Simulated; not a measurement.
# Be₃N₂: vibrational heat capacity

Be₃N₂ in the trigonal space group R3m; a = 2.835 Å and c = 14.557 Å. The phonons behind the curve were computed with PBEsol by density-functional perturbation theory on 3 × 3 × 3 wavevectors, at the computed lattice constants.

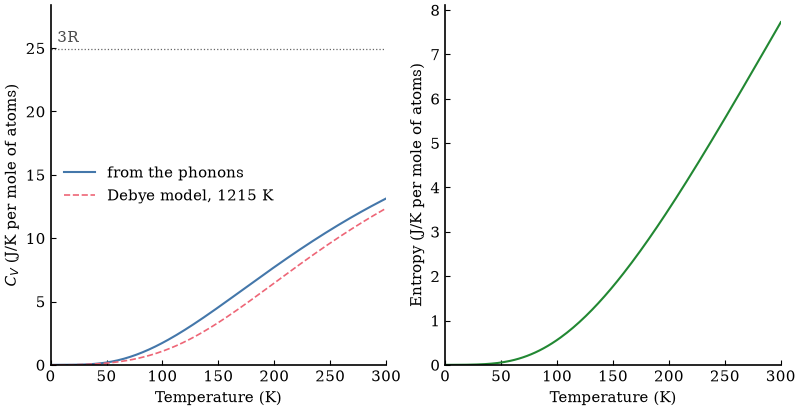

At 300 K the heat capacity is 13.1 J/K per mole of atoms, 53 % of the classical 3R = 24.9. Half of 3R is reached at 286 K. The highest phonon frequency is 1114 cm⁻¹, which corresponds to 1603 K: far below that temperature the stiffest modes are hardly excited. The dashed line is a Debye model with 1215 K, taken from the second moment of the spectrum. It departs most near 178 K, where it is 1.3 J/K lower than the sum over the computed modes. The vibrational entropy at 300 K is 7.7 J/K per mole of atoms. All of this is harmonic, at constant volume.

The structure is taken as given: this run doesn't tell whether it is the form that the compound takes at room conditions.

Run time: 5.4 min on 4 threads of Arm Neoverse V2, shared host (DFPT phonons, PBEsol, Be3N2, 5 atoms, k-mesh 9×9×9, cutoff 420 eV, q-mesh 3×3×3).
